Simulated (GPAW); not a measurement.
# Cost against accuracy in the optics of SiC (Moissanite 3C)

Aim: to see which settings the spectrum of SiC (Moissanite 3C) depends on, and what each costs.

Calculated with GPAW 26.7.0; DFT, revPBE, plane-wave PAW (GPAW data sets), scalar-relativistic, RPA, optical limit.

### Step 1. Set-up

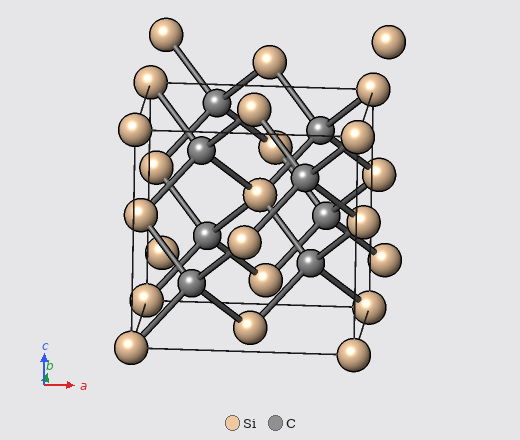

The starting structure, seen slightly off an axis (silicon light orange, carbon grey). 1×2×1 cells are drawn. This picture shows the conventional cell, with its axes. Bonds to atoms that aren't drawn are left out. Some periodic images of atoms are drawn too.

As a file:

```
Si C
1.0
     0.00000    2.17900    2.17900
     2.17900    0.00000    2.17900
     2.17900    2.17900    0.00000
Si C
1 1
Direct
  0.00000 0.00000 0.00000
  0.75000 0.75000 0.75000
```

### Step 2. Bands for the response

At the fixed density, many empty bands are solved on the mesh of the response, since the spectrum sums over them.

This step: DFT, revPBE, plane-wave PAW (GPAW data sets), scalar-relativistic, bands at fixed density (GPAW 26.7.0).

The input, nscf.py:

```python
from ase.dft.bandgap import bandgap
from gpaw import GPAW, FermiDirac

calc = GPAW('gs.gpw').fixed_density(kpts={'size': (16, 16, 16), 'gamma': True}, nbands=22, convergence={'bands': 16},
                                    occupations=FermiDirac(0.001), txt='nscf.txt')
print('gap (eV)', bandgap(calc, output=None)[0])
print('direct gap (eV)', bandgap(calc, direct=True, output=None)[0])
calc.write('full.gpw', mode='all')
```

Launch:

```
> OMP_NUM_THREADS=1 python nscf.py
```

Numbers of over 12 decimals in the logs are rounded to 6 here.

What it wrote:

```text
Diagonalizing LCAO Hamiltonian
Converting LCAO to pw mode
convergence criteria:
- Maximum integral of absolute [eigenst]ate change: 4e-08 eV^2 / valence electron
maximum number of iterations: 150

SCF iterations
|iter     |      energy | eigst |  dens |
|iter:   1||             | +2.90 |       |
|iter:   2||             | +1.13 |       |
|iter:   3||             | -1.28 |       |
|iter:   4||             | -3.04 |       |
|iter:   5||             | -5.05 |       |
|iter:   6||             | -6.57 |       |
|iter:   7||             | -7.75c|       |
SCF steps: 7
  __  _  _
 | _ |_)|_||  |
 |__||  | ||/\| - 26.7.0

Versions:
  Python: 3.12.14
  ASE:    3.29.0
  Numpy:  2.5.5
  Scipy:  1.18.1
  Libxc:  7.0.0

Input parameters:
  mode=PW(ecut=500.0),
  convergence={'bands': 16},
  gpts=array([16, 16, 16]),
  kpts=MonkhorstPack(size=(16, 16, 16), gamma=True),
  maxiter=150,
  nbands=22,
  occupations=Occupations(name='fermi-dirac', width=0.001, fixmagmom=False),
  parallel={},
  xc=XC(name='revPBE')

--- standard output ---
gap (eV) 1.353565
direct gap (eV) 4.548912
```

The job ended after 17 s (1 thread of Arm Neoverse V2, shared host; peak memory 0.17 GiB).

Numbers from this step:

```
gap on the k-mesh      : 1.354 eV
direct gap on the mesh : 4.549 eV
```

### Step 3. Dielectric function, RPA

Local fields let the induced charge screen the field inside the cell, which as a rule lowers ε, most along directions where the density is uneven.

This step: DFT, revPBE, plane-wave PAW (GPAW data sets), scalar-relativistic, RPA, optical limit (GPAW 26.7.0).

The input, df.py:

```python
from gpaw.response.df import DielectricFunction

df = DielectricFunction('full.gpw', frequencies={'type': 'nonlinear', 'domega0': 0.03, 'omega2': 8},
                        ecut=80,
                        eta=0.15,
                        nbands=16,
                        txt='df.txt')
for direction in ['x']:
    df.get_dielectric_function(xc='RPA', direction=direction, filename=f'df_{direction}.csv')
```

Launch:

```
> OMP_NUM_THREADS=1 python df.py
```

What it wrote:

```text
Using integrator: PointIntegrator
NonLinearFrequencyDescriptor(from 0.000 to 49.845 eV, 465 points)
Nonperiodic BCs:  [False False False]
Using integrator: PointIntegrator
NonLinearFrequencyDescriptor(from 0.000 to 49.845 eV, 465 points)
Nonperiodic BCs:  [False False False]

Calculating chi0 body with:
    Ground state adapter containing:
    Number of spins: 1
    Number of kpoints: 4096
    Number of irreducible kpoints: 145
    Number of completely occupied states: 4
    Number of partially occupied states: 4

    Linear response parametrization:
    q_c: [0.0, 0.0, 0.0]
[...]
Calculating chi0 optical extensions with:
    Ground state adapter containing:
    Number of spins: 1
    Number of kpoints: 4096
    Number of irreducible kpoints: 145
    Number of completely occupied states: 4
    Number of partially occupied states: 4

    Linear response parametrization:
    Number of frequency points: 465
    Planewave cutoff: 80.0
    Number of bands: 16
    Number of planewaves: 27
    Broadening (eta): 0.15
Integrating chi0 head and wings.

Symmetries of q_c:
    Direct symmetries (Uq -> q): 24
    Indirect symmetries (TUq -> q): 24
In total 48 allowed symmetries.

145 groups of equivalent kpoints. 96.4599609375% reduction.

Integral kind: spectral function wings
```

The job ended after 3.5 s (1 thread; peak memory 0.21 GiB).

Numbers from this step:

| Quantity | Value |
| --- | --- |
| electronic dielectric constant ε∞, mean over x, y and z (by symmetry where fewer were run) | 6.599 |
| main peak of Im epsilon, first axis | 6.922 eV |
| centre of weight of the strongest loss peak in the window | 22.82 eV |

The Im ε, E ∥ x has structure finer than the step of the table below, so its rows give means over 2 eV, whole bins alone (the curve runs from 0 to 29.9 eV). Peaks (eV: height): 6.9: 19.7, 8.3: 13.0.

Values under the direct gap are tails of Lorentzian lines. Table of Im ε, E ∥ x by photon energy; means over each step:

```tsv
photon energy (eV)	Im ε, E ∥ x
2	0.0792
4	0.729
6	9.89
8	11.2
10	6.31
12	2.96
14	1.73
16	1.05
18	0.585
20	0.336
22	0.256
24	0.253
26	0.150
28	0.119
```

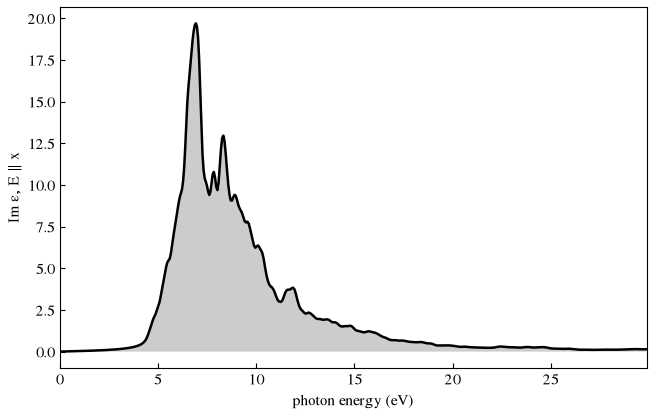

Im ε, E ∥ x against photon energy.

### Step 4. Long-range kernel, α = 0.35 with scissors of 0.5 eV

The long-range kernel −α/q² adds an attraction of electron and hole with one typed parameter; it suits continuum excitons, not bound series.

This step: DFT, revPBE, plane-wave PAW (GPAW data sets), scalar-relativistic, linear-response TDDFT with the long-range kernel, α = 0.35, optical limit (GPAW 26.7.0).

df.py, as its differences from that of step 3:

```diff
@@ -6,4 +6,5 @@
                         nbands=16,
+                        eshift=0.5,
                         txt='df.txt')
 for direction in ['x']:
-    df.get_dielectric_function(xc='RPA', direction=direction, filename=f'df_{direction}.csv')
+    df.get_dielectric_function(xc='LR0.35', direction=direction, filename=f'df_{direction}.csv')
```

Launch:

```
> OMP_NUM_THREADS=1 python df.py
```

What it wrote:

```text
Using integrator: PointIntegrator
NonLinearFrequencyDescriptor(from 0.000 to 49.845 eV, 465 points)
Nonperiodic BCs:  [False False False]
Using integrator: PointIntegrator
NonLinearFrequencyDescriptor(from 0.000 to 49.845 eV, 465 points)
Nonperiodic BCs:  [False False False]

Calculating chi0 body with:
    Ground state adapter containing:
    Number of spins: 1
    Number of kpoints: 4096
    Number of irreducible kpoints: 145
    Number of completely occupied states: 4
    Number of partially occupied states: 4

    Linear response parametrization:
    q_c: [0.0, 0.0, 0.0]
[...]
Calculating chi0 optical extensions with:
    Ground state adapter containing:
    Number of spins: 1
    Number of kpoints: 4096
    Number of irreducible kpoints: 145
    Number of completely occupied states: 4
    Number of partially occupied states: 4

    Linear response parametrization:
    Number of frequency points: 465
    Planewave cutoff: 80.0
    Number of bands: 16
    Number of planewaves: 27
    Broadening (eta): 0.15
Integrating chi0 head and wings.

Symmetries of q_c:
    Direct symmetries (Uq -> q): 24
    Indirect symmetries (TUq -> q): 24
In total 48 allowed symmetries.

145 groups of equivalent kpoints. 96.4599609375% reduction.

Integral kind: spectral function wings
```

Elapsed: 3.5 s, on 1 thread; peak memory 0.21 GiB.

This step gave:

```
electronic dielectric constant ε∞, mean over x, y and z (by symmetry where fewer were run) : 7.181
main peak of Im epsilon, first axis                                                        : 6.961 eV
centre of weight of the strongest loss peak in the window                                  : 23.27 eV
```

The Im ε has structure finer than the step of the table below, so its rows give means over 2 eV, whole bins alone (the curve runs from 0 to 29.9 eV). Peaks (eV: height): base run 6.9: 19.7, 8.3: 13.0; long-range kernel, α = 0.35 with scissors of 0.5 eV 7.0: 25.2.

The runs together. The Im ε by photon energy; means over each step:

```tsv
photon energy (eV)	base run	long-range kernel, α = 0.35 with scissors of 0.5 eV
2	0.0792	0.0873
4	0.729	0.498
6	9.89	11.9
8	11.2	12.9
10	6.31	6.02
12	2.96	2.75
14	1.73	1.63
16	1.05	1.09
18	0.585	0.586
20	0.336	0.362
22	0.256	0.243
24	0.253	0.249
26	0.150	0.173
28	0.119	0.112
```

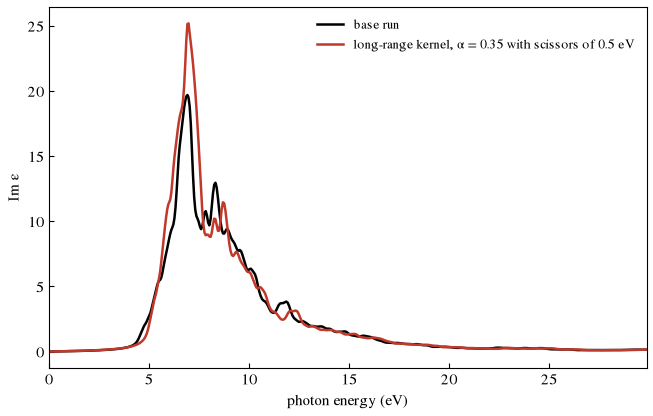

Im ε, plotted against photon energy.

ε∞ goes from 6.60 to 7.18, the main peak goes from 6.92 to 6.96 eV and the centre of weight of the strongest loss peak goes from 22.8 to 23.3 eV, at about the same cost with the bands' step included (this step alone took 3.5 s, against 3.5 s). Kernel and scissors change together here, so their effects are mixed.

### Step 5. Tetrahedron sum

Tetrahedron integration interpolates energies linearly between mesh points.

This step: DFT, revPBE, plane-wave PAW (GPAW data sets), scalar-relativistic, RPA, optical limit (GPAW 26.7.0).

The input, df.py:

```python
from gpaw.response.df import DielectricFunction

df = DielectricFunction('full.gpw', frequencies={'type': 'nonlinear', 'domega0': 0.03, 'omega2': 8},
                        ecut=80,
                        eta=0.15,
                        nbands=16,
                        integrationmode='tetrahedron integration',
                        txt='df.txt')
for direction in ['x']:
    df.get_dielectric_function(xc='RPA', direction=direction, filename=f'df_{direction}.csv')
```

Launch:

```
> OMP_NUM_THREADS=1 python df.py
```

What it wrote:

```text
Using integrator: TetrahedronIntegrator
NonLinearFrequencyDescriptor(from 0.000 to 49.845 eV, 465 points)
Nonperiodic BCs:  [False False False]
Using integrator: TetrahedronIntegrator
NonLinearFrequencyDescriptor(from 0.000 to 49.845 eV, 465 points)
Nonperiodic BCs:  [False False False]

Calculating chi0 body with:
    Ground state adapter containing:
    Number of spins: 1
    Number of kpoints: 4096
    Number of irreducible kpoints: 145
    Number of completely occupied states: 4
    Number of partially occupied states: 4

    Linear response parametrization:
[...]
Calculating chi0 optical extensions with:
    Ground state adapter containing:
    Number of spins: 1
    Number of kpoints: 4096
    Number of irreducible kpoints: 145
    Number of completely occupied states: 4
    Number of partially occupied states: 4

    Linear response parametrization:
    Number of frequency points: 465
    Planewave cutoff: 80.0
    Number of bands: 16
    Number of planewaves: 27
    Broadening (eta): 0.15
Integrating chi0 head and wings.

Symmetries of q_c:
    Direct symmetries (Uq -> q): 24
    Indirect symmetries (TUq -> q): 24
In total 48 allowed symmetries.

145 groups of equivalent kpoints. 96.4599609375% reduction.
```

The job ended after 5.9 s (1 thread; peak memory 0.22 GiB).

This step gave:

| Item | Value |
| --- | --- |
| electronic dielectric constant ε∞, mean over x, y and z (by symmetry where fewer were run) | 6.546 |
| main peak of Im epsilon, first axis | 6.912 eV |
| centre of weight of the strongest loss peak in the window | 22.97 eV |

The tetrahedron sum gives smoother curves; where it departs from the point sum, at least one of the two isn't converged on this mesh.

The Im ε has structure finer than the step of the table below, so its rows give means over 2 eV, whole bins alone (the curve runs from 0 to 29.9 eV). Peaks (eV: height): base run 6.9: 19.7, 8.3: 13.0; tetrahedron sum 6.9: 20.9, 8.3: 11.9.

The runs together. Im ε against photon energy; means over each step:

```tsv
photon energy (eV)	base run	tetrahedron sum
2	0.0792	0.0755
4	0.729	0.577
6	9.89	9.55
8	11.2	11.4
10	6.31	6.50
12	2.96	3.04
14	1.73	1.75
16	1.05	1.08
18	0.585	0.588
20	0.336	0.345
22	0.256	0.255
24	0.253	0.256
26	0.150	0.152
28	0.119	0.122
```

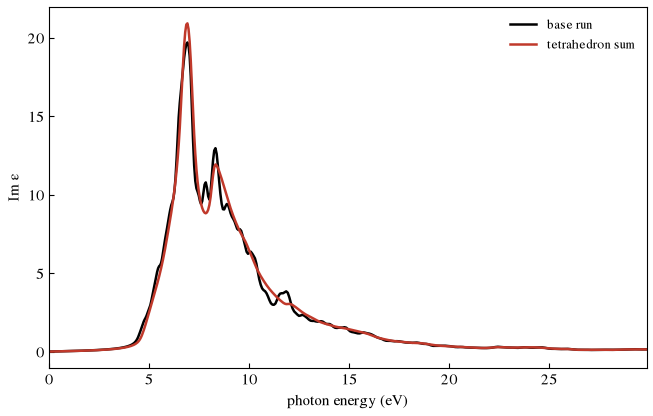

Im ε, plotted against photon energy.

ε∞ goes from 6.60 to 6.55, the main peak hardly moves (6.922 to 6.912 eV) and the centre of weight of the strongest loss peak goes from 22.8 to 23.0 eV, at about the same cost with the bands' step included (this step alone took 5.9 s, against 3.5 s).

### Step 6. Fewer bands

The geometry of step 3 again, with the band count changed.

How many empty bands does the window need?

df.py, as its differences from that of step 5:

```diff
@@ -5,4 +5,3 @@
                         eta=0.15,
-                        nbands=16,
-                        integrationmode='tetrahedron integration',
+                        nbands=8,
                         txt='df.txt')
```

Launch:

```
> OMP_NUM_THREADS=1 python df.py
```

What it wrote:

```text
Using integrator: PointIntegrator
NonLinearFrequencyDescriptor(from 0.000 to 29.679 eV, 391 points)
Nonperiodic BCs:  [False False False]
Using integrator: PointIntegrator
NonLinearFrequencyDescriptor(from 0.000 to 29.679 eV, 391 points)
Nonperiodic BCs:  [False False False]

Calculating chi0 body with:
    Ground state adapter containing:
    Number of spins: 1
    Number of kpoints: 4096
    Number of irreducible kpoints: 145
    Number of completely occupied states: 4
    Number of partially occupied states: 4

    Linear response parametrization:
    q_c: [0.0, 0.0, 0.0]
[...]
Calculating chi0 optical extensions with:
    Ground state adapter containing:
    Number of spins: 1
    Number of kpoints: 4096
    Number of irreducible kpoints: 145
    Number of completely occupied states: 4
    Number of partially occupied states: 4

    Linear response parametrization:
    Number of frequency points: 391
    Planewave cutoff: 80.0
    Number of bands: 8
    Number of planewaves: 27
    Broadening (eta): 0.15
Integrating chi0 head and wings.

Symmetries of q_c:
    Direct symmetries (Uq -> q): 24
    Indirect symmetries (TUq -> q): 24
In total 48 allowed symmetries.

145 groups of equivalent kpoints. 96.4599609375% reduction.

Integral kind: spectral function wings
```

The job ended after 2.8 s (1 thread; peak memory 0.21 GiB).

This step gave:

| Property | Result |
| --- | --- |
| electronic dielectric constant ε∞, mean over x, y and z (by symmetry where fewer were run) | 6.483 |
| main peak of Im epsilon, first axis | 6.925 eV |

The runs together. Table of Im ε by photon energy; read off at these points:

```tsv
photon energy (eV)	base run	fewer bands
0.00	0	0
2.50	0.105	0.104
5.00	2.67	2.65
6.93	19.7	19.7
7.50	9.92	9.94
8.33	13.0	13.0
10.00	6.29	6.57
12.50	2.28	2.07
15.00	1.36	-
17.50	0.657	-
20.00	0.352	-
22.50	0.301	-
25.00	0.195	-
27.50	0.117	-
```

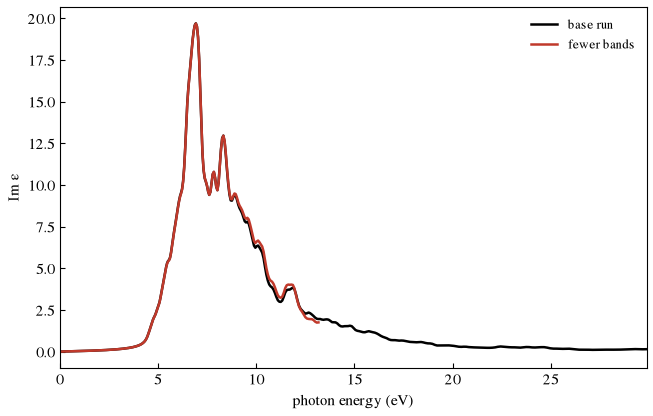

Im ε, plotted against photon energy.

ε∞ goes from 6.60 to 6.48 and the main peak stays at 6.92 eV, at about the same cost with the bands' step included (this step alone took 2.8 s, against 3.5 s).

### Step 7. The ladder

Times include the step that made the bands; memory is that of the last step alone.

Times are for 1 thread of Arm Neoverse V2, shared host. Results by setting:

```tsv
no.	run	electronic dielectric constant ε∞, mean over x, y and z (by symmetry where fewer were run)	main peak of Im epsilon, first axis (eV)	time	memory (GiB)
1	dielectric function, RPA	6.599	6.922	21 s	0.21
2	long-range kernel, α = 0.35 with scissors of 0.5 eV	7.181	6.961	21 s	0.21
3	tetrahedron sum	6.546	6.912	23 s	0.22
4	fewer bands	6.483	6.925	20 s	0.21
```

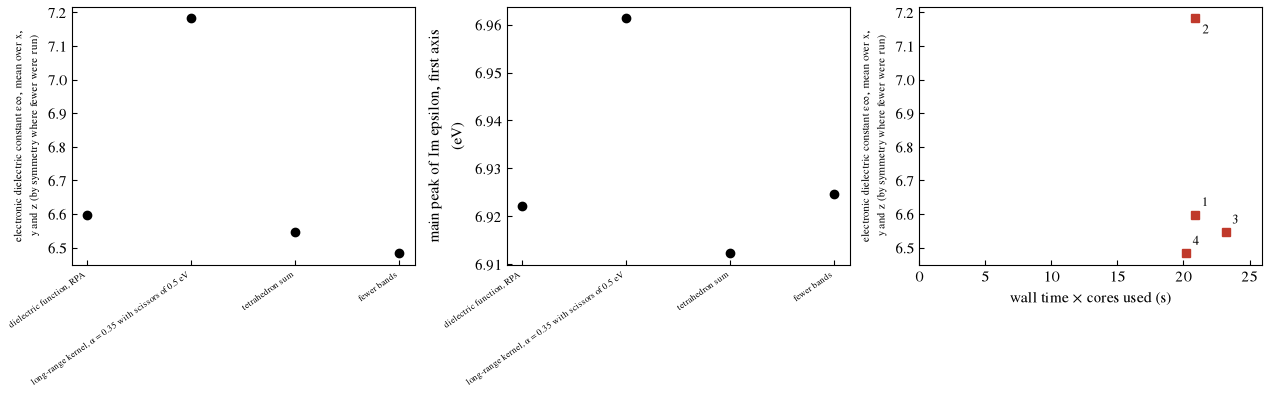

The series as plots; the last panel sets the first result against cost, with the runs numbered as in the table.

### Step 8. What came out

| Property | Result |
| --- | --- |
| electronic dielectric constant ε∞, mean over x, y and z (by symmetry where fewer were run) (RPA) | 6.60 |
| main peak of Im epsilon, first axis | 6.92 eV |
| centre of weight of the strongest loss peak in the window, first axis | 22.8 eV |

In words: ε∞ moves most in “long-range kernel, α = 0.35 with scissors of 0.5 eV” (+9 %) and “fewer bands” (-2 %). It changes by under 1 % in “tetrahedron sum”. On the mesh the gap is 1.35 eV and the least direct gap 4.55 eV, so on this mesh the band edges lie at different points. Across the runs of step 7 the electronic dielectric constant ε∞, mean over x, y and z (by symmetry where fewer were run) runs from 6.48 (fewer bands) to 7.18 (long-range kernel, α = 0.35 with scissors of 0.5 eV). In the base spectrum excitons and phonon-assisted transitions are missing; revPBE gaps are as a rule too small, which pulls the onset down and ε∞ up. Long-range and bootstrap kernels model the attraction of electron and hole only roughly. The sum runs over mesh points, so small or evenly spaced maxima can still be ripples of the mesh. Besides steps told in other documents, this task had 2 runs with a known fault of program or setting; those not told in a step above aren't shown.

[Machine, clock and banner lines and Python warnings are left out of the logs.]

[Logs are printed without paths, hosts, clocks, repeated set-up lines and the standing remarks that a program may print on its own settings, such as how far it seeks lower states.]

[Hosts, paths, dates, database ids (printed as entryN), source tags and the programs' standing remarks are cut or masked in the printed files.]
